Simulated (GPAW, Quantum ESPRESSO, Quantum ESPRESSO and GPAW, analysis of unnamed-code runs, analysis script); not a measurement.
# Nb_Sn in SnO2 (P4_2/mnm): one cell, two programs (Quantum ESPRESSO and GPAW)

Aim: the levels of Nb_Sn in SnO2 (P4_2/mnm) from two independent programs, on the same model: a cell of 72 host atoms with 1 Sn taken out and 1 Nb put in. One script applies the same correction to both.

Method: two programs on one cell, in Quantum ESPRESSO and GPAW.

## Step 1: Starting point

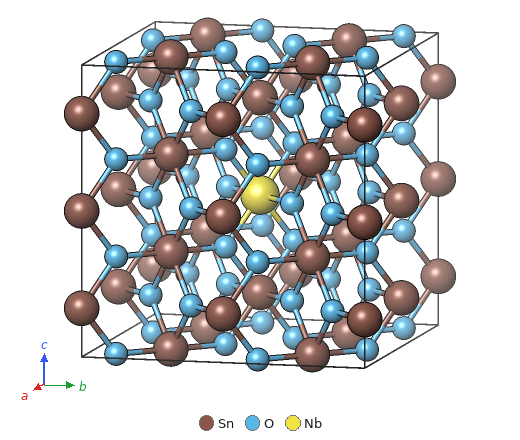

The starting structure, seen slightly off an axis (tin brown, oxygen blue, niobium yellow). Some periodic images of atoms are drawn too.

The cell holds 72 atoms: 23 Sn, 48 O and 1 Nb. Cell: a = 9.545 Å, b = 9.545 Å, c = 9.642 Å, α = 90.0°, β = 90.0°, γ = 90.0°. It derives from SnO2 (space group P4_2/mnm). Nearest the centre at fractional (0.500, 0.500, 0.667): Nb68 at 0.00 Å, O18 at 2.07 Å, O71 at 2.07 Å, O28 at 2.07 Å, O45 at 2.07 Å, O34 at 2.07 Å, O51 at 2.07 Å, Sn62 at 3.21 Å.

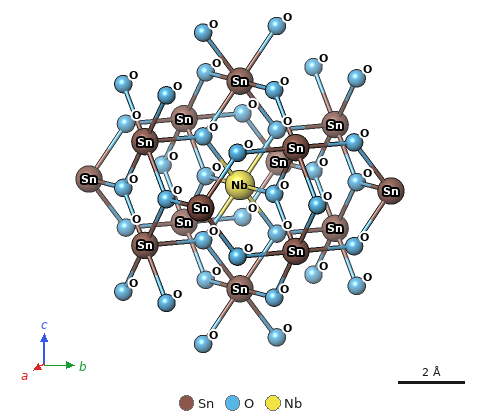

The atoms within 5 Å of the centre.

Structure file:

```xyz
72
Lattice="9.5451 0.0000 0.0000 0.0000 9.5451 0.0000 0.0000 0.0000 9.6416" Properties=species:S:1:pos:R:3 pbc="T T T"
Sn    2.3863    2.3863    1.6069
Sn    0.0000    0.0000    0.0000
O     0.9244    3.8481    1.6069
O     3.8481    0.9244    1.6069
O     1.4618    1.4618    0.0000
O     3.3107    3.3107    0.0000
Sn    2.3863    2.3863    4.8208
Sn    0.0000    0.0000    3.2139
O     0.9244    3.8481    4.8208
O     3.8481    0.9244    4.8208
O     1.4618    1.4618    3.2139
O     3.3107    3.3107    3.2139
Sn    2.3863    2.3863    8.0347
Sn    0.0000    0.0000    6.4278
O     0.9244    3.8481    8.0347
O     3.8481    0.9244    8.0347
O     1.4618    1.4618    6.4278
O     3.3107    3.3107    6.4278
Sn    2.3863    7.1588    1.6069
Sn    0.0000    4.7726    0.0000
O     0.9244    8.6207    1.6069
O     3.8481    5.6970    1.6069
O     1.4618    6.2344    0.0000
O     3.3107    8.0833    0.0000
Sn    2.3863    7.1588    4.8208
Sn    0.0000    4.7726    3.2139
O     0.9244    8.6207    4.8208
O     3.8481    5.6970    4.8208
O     1.4618    6.2344    3.2139
O     3.3107    8.0833    3.2139
Sn    2.3863    7.1588    8.0347
Sn    0.0000    4.7726    6.4278
O     0.9244    8.6207    8.0347
O     3.8481    5.6970    8.0347
O     1.4618    6.2344    6.4278
O     3.3107    8.0833    6.4278
Sn    7.1588    2.3863    1.6069
Sn    4.7726    0.0000    0.0000
O     5.6970    3.8481    1.6069
O     8.6207    0.9244    1.6069
O     6.2344    1.4618    0.0000
O     8.0833    3.3107    0.0000
Sn    7.1588    2.3863    4.8208
Sn    4.7726    0.0000    3.2139
O     5.6970    3.8481    4.8208
O     8.6207    0.9244    4.8208
O     6.2344    1.4618    3.2139
O     8.0833    3.3107    3.2139
Sn    7.1588    2.3863    8.0347
Sn    4.7726    0.0000    6.4278
O     5.6970    3.8481    8.0347
O     8.6207    0.9244    8.0347
O     6.2344    1.4618    6.4278
O     8.0833    3.3107    6.4278
Sn    7.1588    7.1588    1.6069
Sn    4.7726    4.7726    0.0000
O     5.6970    8.6207    1.6069
O     8.6207    5.6970    1.6069
O     6.2344    6.2344    0.0000
O     8.0833    8.0833    0.0000
Sn    7.1588    7.1588    4.8208
Sn    4.7726    4.7726    3.2139
O     5.6970    8.6207    4.8208
O     8.6207    5.6970    4.8208
O     6.2344    6.2344    3.2139
O     8.0833    8.0833    3.2139
Sn    7.1588    7.1588    8.0347
Nb    4.7726    4.7726    6.4278
O     5.6970    8.6207    8.0347
O     8.6207    5.6970    8.0347
O     6.2344    6.2344    6.4278
O     8.0833    8.0833    6.4278
```

Known beforehand: the electronic dielectric constant, (4.58, 4.58, 4.84) along x, y and z, and the static one, (13.34, 13.34, 10.15) along x, y and z, from a response run on this crystal (DFPT, PBEsol, ph.x of Quantum ESPRESSO) at that run's own cell.

The cell's shortest repeat is 9.5 Å.

## Step 2: Quantum ESPRESSO: the charge states

Each charge needs its own total energy at its own relaxed structure. The first state starts from small random displacements of the atoms near the defect, and the others from the structure of a charge already relaxed. A uniform background keeps charged cells neutral.

Method: Quantum ESPRESSO plane-wave DFT, PBEsol, GBRV 1.5 PBEsol potentials. One state in full; the table below says how the others differ.

pw.in

```
&CONTROL
  calculation = 'relax'
  prefix = 'pwscf'
  outdir = './tmp'
  pseudo_dir = './pseudo'
  tprnfor = .true.
  disk_io = 'low'
  nstep = 70
  forc_conv_thr = 0.00097
  etot_conv_thr = 0.0001
/
&SYSTEM
  ibrav = 0
  nat = 72
  ntyp = 3
  ecutwfc = 40
  ecutrho = 324
  nbnd = 315
  occupations = 'fixed'
  tot_charge = 1
  nosym = .true.
/
&ELECTRONS
  conv_thr = 7d-08
  electron_maxstep = 100
  mixing_beta = 0.5
/
&IONS
  ion_dynamics = 'bfgs'
/
ATOMIC_SPECIES
Sn   118.7100 sn_pbesol_v1.4.uspp.F.UPF
O     15.9990 o_pbesol_v1.2.uspp.F.UPF
Nb    92.9064 nb_pbesol_v1.uspp.F.UPF
CELL_PARAMETERS angstrom
   9.5451098352    0.0000000000    0.0000000000
   0.0000000000    9.5451098352    0.0000000000
   0.0000000000    0.0000000000    9.6416253861
ATOMIC_POSITIONS crystal
Sn     0.2500000000    0.2500000000    0.1666666667
Sn     0.0000000000    0.0000000000    0.0000000000
[... 15 atom lines left out ...]
O      0.3495266144    0.3477751961    0.6623047841
[... 9 atom lines left out ...]
O      0.4036427127    0.5971033270    0.4948431967
[... 5 atom lines left out ...]
O      0.4064653963    0.6006101117    0.8348375021
O      0.1531509218    0.6531509218    0.6666666667
O      0.3468490782    0.8468490782    0.6666666667
[... 8 atom lines left out ...]
O      0.5955882242    0.3995710198    0.5035741470
[... 5 atom lines left out ...]
O      0.5935912951    0.4010034073    0.8367932948
[... 1 atom line left out ...]
O      0.6531509218    0.1531509218    0.6666666667
[... 2 atom lines left out ...]
Sn     0.5028724468    0.4956790327   -0.0007124584
[... 5 atom lines left out ...]
Sn     0.4987864665    0.4957934724    0.3304860008
[... 5 atom lines left out ...]
Nb     0.4962845923    0.4994745309    0.6630482236
[... 2 atom lines left out ...]
O      0.6492650661    0.6498845018    0.6653872227
O      0.8468490782    0.8468490782    0.6666666667
K_POINTS crystal
1
0.25 0.25 0.25 1.0
```

pp_potential.in

```
&INPUTPP
  prefix = 'pwscf'
  outdir = './tmp'
  filplot = 'potential.dat'
  plot_num = 11
/
&PLOT
  nfile = 1
  filepp(1) = 'potential.dat'
  iflag = 3
  output_format = 6
  fileout = 'potential.cube'
/
```

The run is started by

```console
$ OMP_NUM_THREADS=1 mpirun -n 8 pw.x -in pw.in > pw.out
$ OMP_NUM_THREADS=1 mpirun -n 8 pp.x -in pp_potential.in > pp_potential.out
```

Log:

```text
[shortened: banners, details of potentials and solvers, and blank lines are left out]
     one sub-group per band group will be used
     scalapack distributed-memory algorithm (size of sub-group:  2*  2 procs)
     bravais-lattice index     =            0
     lattice parameter (alat)  =      18.0376  a.u.
     unit-cell volume          =    5928.0071 (a.u.)^3
     number of atoms/cell      =           72
     number of atomic types    =            3
     number of electrons       =       622.00
     number of Kohn-Sham states=          315
     kinetic-energy cutoff     =      40.0000  Ry
     charge density cutoff     =     324.0000  Ry
     scf convergence threshold =      7.0E-08
     mixing beta               =       0.5000
     number of iterations used =            8  plain     mixing
     energy convergence thresh.=      1.0E-04
     force convergence thresh. =      9.7E-04
     Exchange-correlation= SLA  PW   PSX  PSC
                           (   1   4  10   8   0   0   0)
[...]
total energy              =   -5322.85744638 Ry
     estimated scf accuracy    <          8.4E-10 Ry
     iteration #  8     ecut=    40.00 Ry     beta= 0.50
[...]
k = 0.2500 0.2500 0.2475 ( 25318 PWs)   bands (ev):
   -46.1857 -22.4789 -22.3619 -22.2507 -11.8340 -11.7816 -11.7628 -11.7571
[...]
highest occupied, lowest unoccupied level (ev):     8.9414   11.2328
!    total energy              =   -5322.85744638 Ry
     estimated scf accuracy    <          2.0E-10 Ry
[...]
convergence has been achieved in   8 iterations
     Forces acting on atoms (cartesian axes, Ry/au):
     atom    1 type  1   force =    -0.00046956   -0.00057877   -0.00001602
[...]
Total force =     0.002963     Total SCF correction =     0.000056
[...]
bfgs converged in  12 scf cycles and  11 bfgs steps
[...]
End of BFGS Geometry Optimization
     Final energy             =   -5322.8574463761 Ry
[...]
ATOMIC_POSITIONS (crystal)
Sn               0.2507187279        0.2506763053        0.1665636240
[...]
JOB DONE.
```

The job ended after 20 min (8 MPI ranks of Arm Neoverse V2, shared host; peak memory 3.7 GiB; 2.7 h of CPU time).

The runs, on 8 MPI ranks of Arm Neoverse V2, shared host:

```
charge  moment held (μB)                k-points  occupations    outcome  force calls  largest force component (eV/Å)    time
    +1           no spin  one point at (¼, ¼, ¼)        fixed  converged           12                           0.021  20 min
     0                 1  one point at (¼, ¼, ¼)        fixed  converged            3                           0.019  11 min
```

## Step 3: GPAW: the charge states

Each charge needs its own total energy at its own relaxed structure. GPAW starts from the structures that Quantum ESPRESSO relaxed in the same cell. A uniform background keeps charged cells neutral.

Method: GPAW plane-wave PAW DFT, PBEsol. One state in full; the table below says how the others differ.

run.py

```python
import numpy as np
from ase.io import read, write
from ase.parallel import parprint, world
from gpaw import GPAW, PW
from gpaw import setup_paths
from ase.optimize import BFGS

setup_paths.insert(0, '.')
atoms = read('POSCAR')
calc = GPAW(mode=PW(550),
            xc='PBEsol',
            kpts=[[0.25, 0.25, 0.25]],
            charge=1,
            occupations={'name': 'fermi-dirac', 'width': 0.001},
            nbands=319,
            convergence={'density': 1e-05, 'forces': 0.001},
            maxiter=150,
            symmetry='off',
            txt='gpaw.txt')
atoms.calc = calc
opt = BFGS(atoms, trajectory='relax.traj', logfile='-')
done = opt.run(fmax=0.025, steps=80)
parprint('Converged:', done)
energy = atoms.get_potential_energy()
forces = atoms.get_forces()
parprint(f'Energy: {energy:.6f} eV, largest force {np.linalg.norm(forces, axis=1).max():.4f} eV/A')
calc.write('gs.gpw')
write('final.xyz', atoms)
for s in range(calc.get_number_of_spins()):
    parprint('Levels (eV), spin', s, calc.get_eigenvalues(kpt=0, spin=s)[-16:].round(3))
field = calc.get_electrostatic_potential()
if world.rank == 0:
    np.save('potential.npy', field)
field = calc.get_pseudo_density()
if world.rank == 0:
    np.save('density.npy', field)
```

POSCAR

```
Sn O  Sn O  Sn O  Sn O  Sn O  Sn O  Sn O  Sn O  Sn O  Sn O  Sn O  Sn Nb O 
 1.0000000000000000
     9.5451098353397530    0.0000000000000000    0.0000000000000000
     0.0000000000000000    9.5451098353397530    0.0000000000000000
     0.0000000000000000    0.0000000000000000    9.6416253867958535
 Sn  O   Sn  O   Sn  O   Sn  O   Sn  O   Sn  O   Sn  O   Sn  O   Sn  O   Sn  O   Sn  O   Sn  Nb  O  
   2   4   2   4   2   4   2   4   2   4   2   4   2   4   2   4   2   4   2   4   2   4   1   1   4
Direct
  0.2507187278782214  0.2506763053190512  0.1665636239609816
  0.0000057485411607 -0.0003140973257365  0.0004458085376502
[... 15 atom lines left out ...]
  0.3502437285136452  0.3512215841696428  0.6663786484089504
[... 9 atom lines left out ...]
  0.4053336841457820  0.5948265452513947  0.5079542719537956
[... 5 atom lines left out ...]
  0.4049542650318106  0.5944898069271427  0.8249409425966606
  0.1531295984538804  0.6532018820634043  0.6665304380462508
  0.3464936398784804  0.8469367650994819  0.6665269285093439
[... 8 atom lines left out ...]
  0.5948090143325216  0.4051014621881171  0.5083051470115778
[... 5 atom lines left out ...]
  0.5945086780230466  0.4046407565776291  0.8246467882417458
[... 2 atom lines left out ...]
  0.8470881048653399  0.3463822944054679  0.6666079426820120
[... 1 atom line left out ...]
  0.4999656962159293  0.4996436579821378  0.0003443505612867
[... 5 atom lines left out ...]
  0.5000456257581354  0.4996032755205984  0.3325270220578160
[... 5 atom lines left out ...]
  0.4995830668579772  0.4999994481285777  0.6665055914110197
[... 2 atom lines left out ...]
  0.6489452768538073  0.6488270743771145  0.6666157141302076
  0.8459430296227305  0.8459592979829341  0.6665117003847807
```

The run is started by

```console
$ gpaw-setup -f PBEsol Nb O Sn
$ OMP_NUM_THREADS=1 mpirun -n 8 gpaw python run.py > stdout
```

Log:

```text
[shortened: banners, details of potentials and solvers, and blank lines are left out]
Input parameters:
  mode=PW(ecut=550.0),
  charge=1,
  convergence={'density': 1e-05, 'forces': 0.001},
  kpts=KPoints(kpts=array([[0.25, 0.25, 0.25]])),
  maxiter=150,
  nbands=319,
  occupations=Occupations(name='fermi-dirac', width=0.001),
  symmetry=Symmetry(point_group=False, time_reversal=False),
  xc=XC(name='PBEsol')
       .-----------Sn---------.
      /|      O               |
     / |O           O         |
    /  | O Sn       O  Sn  Sn |
   /   |   O      Sn   O O    Sn
  /    |      O  O        O   |
 *    O|O        O  O         |
 |  Sn |Sn On  Nb   SnO       |
 |     |   O  O   Sn   OnO    Sn
 |   O |      O  O        O   |
 |    O|O           O         |
 |     |Sn O   Sn   SnO    Sn |
 |     Sn--On-O--------OnO----.
 |   O/          O        O  /
 |   /O Sn       O          /
 |  /      O   Sn   SnO    /
 |/  O                   /
[...]
Fermi level: 5.595
[...]
| band index |      eig [eV] | occ [0-2] |
|          0 |       -49.662 |     2.000 |
[...]
Gap: 2.293 eV
[...]
Forces  # eV/Ang
|        x |        y |        z |
| -0.01919 | -0.02196 | -0.00055 |  # Sn   0
[...]
SCF iterations
|iter     | |      energy | eigst |  dens |force |
[...]
Converged in 9 steps
[...]
Energy contributions relative to reference atoms: (reference = -4064004.801895)
Energy contributions:
  Kinetic:         627.806203
  Coulomb:        -577.229613
  Zero:             -3.119392
  External:          0.000000
  Xc:             -549.677546
  Entropy:          -0.000000
[...]
Free energy:    -502.220347
  Extrapolated:   -502.220347
[...]
Fermi level: 5.595
[...]
| band index |      eig [eV] | occ [0-2] |
|          0 |       -49.642 |     2.000 |
[...]
Gap: 2.296 eV
[...]
Forces  # eV/Ang
|        x |        y |        z |
| -0.00202 | -0.00376 |  0.00014 |  # Sn   0
[key lines of the parts left out:]
dipole moment: (129.839938, 192.181363, 109.466462)  # |e|*Ang
```

The runs, on 8 MPI ranks of Arm Neoverse V2, shared host:

```
charge  moment held (μB)                k-points    occupations    outcome  force calls  largest force component (eV/Å)
    +1           no spin  one point at (¼, ¼, ¼)  0.001 eV wide  converged            3                           0.024
     0                 1  one point at (¼, ¼, ¼)  0.001 eV wide  converged            3                           0.020
```

## Step 4: Corrections

A charged cell interacts with its periodic copies and the background. The energy of a point charge, screened by the host's static dielectric constant, removes the leading part. The potential at far atoms (Gaussian weight of 0.7 Å), less the host's and less the model's, gives a shift, which enters times the charge. Each program has its own host run, band edges and elemental references.

Quantum ESPRESSO, by state, in eV:

```
charge  moment (μB)  energy over the host, electrons at the valence top  point-charge term  shift at far sites  its spread  correction
    +1            0                                             552.884              0.174               0.002       0.036       0.176
     0            1                                             555.018              0.000               0.084       0.042       0.000
```

GPAW, by state, in eV:

```
charge  moment (μB)  energy over the host, electrons at the valence top  point-charge term  shift at far sites  its spread  correction
    +1            0                                             -11.268              0.174              -0.021       0.038       0.153
     0            1                                              -9.146              0.000               0.062       0.042       0.000
```

## Step 5: Side by side

Gap and levels in eV, each from its own valence top; in brackets without the correction:

```
         program    gap         (+1/0)
Quantum ESPRESSO  0.905  1.958 (2.134)
            GPAW  0.919  1.969 (2.122)
```

Formation energies in eV, Fermi level at the valence top, the exchanged atoms taken from or given to their elements:

```
charge  Quantum ESPRESSO    GPAW  difference
    +1            -4.496  -4.475       0.021
     0            -2.538  -2.506       0.032
```

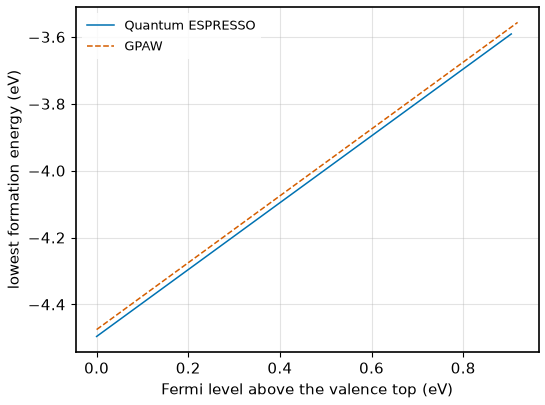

Lowest formation energy against the Fermi level, by program.

## Step 6: What came out

```yaml
difference_in_the_gap: 0.014 eV
largest_difference_in_a_level: 0.011 eV
largest_difference_in_a_formation_energy: 0.032 eV
```

In words: The corrected levels differ by at most 0.011 eV, the gaps by 0.014 eV and the formation energies by 0.032 eV. Quantum ESPRESSO gives no stable level inside the gap between charges 0 and +1 (the lowest state changes at (+1/0) 1.96 eV), in a gap of 0.90 eV. GPAW gives no stable level inside the gap between charges 0 and +1 (the lowest state changes at (+1/0) 1.97 eV), in a gap of 0.92 eV. From the first structures the second relaxations gained at most 0.001 eV. The remarks that follow take the numbers of Quantum ESPRESSO. Of the steps between neighbouring charges, (+1/0) (1.96 eV) lies outside the gap. Where such a step puts a carrier into a host band, it costs more at these k-points than at the band edge (no band-filling term is applied), and its value means little; where the carrier stays bound, the too small gap or a large relaxation puts the step outside. At charge 0 the farther half of the atoms holds 51 % of the site moments, so the unpaired carrier is spread over the cell. At charge 0 the highest filled level, taken at these k-points, reaches the height of the host's conduction bottom or passes it, so a bound state there is at best a resonance with the band. Under O-rich conditions the lowest formation energy of the charges run is negative for Fermi levels from 0.00 to 0.90 eV. Under Sn-rich conditions the lowest formation energy of the charges run is negative for Fermi levels from 0.00 to 0.90 eV. The foreign element is taken from its own standard phase; compounds that it forms with the host's elements would lower its chemical potential, for oxides and fluorides by several eV, and raise these energies as much, so the negative values may come from the reference alone. Where the chemical potentials rest on the O2 molecule, as in the limit rich in that element, it is taken at 0 K, with no correction of the binding and no zero-point energy. Core time for the states listed: 4.2 h with Quantum ESPRESSO, the first from displaced ideal sites and the others chained to it, on shared hosts. Agreement tests the programs, not the model: both share the functional, the cell, the sampling and the correction. What this leaves open: one k-point off the zone centre stands for the whole zone; PBEsol makes the gap too small and tends to spread out bound carriers; spin–orbit coupling, which can matter with heavy atoms, is left out.

[Logs are printed without paths, hosts, clocks, repeated set-up lines and the standing remarks that a program may print on its own settings, such as how far it seeks lower states.]

[Hosts, paths, dates, database ids (printed as entryN), source tags and the programs' standing remarks are cut or masked in the printed files.]

[Where a table of states has a column of steps, it counts the stored structures, which are thinned; the runs took as many ionic steps or more.]

[For some hosts the program warned that the k-mesh of the response run may be too coarse for force constants and the static dielectric constant; such warnings are not shown here.]

[This study's Quantum ESPRESSO runs used version 7.5.]
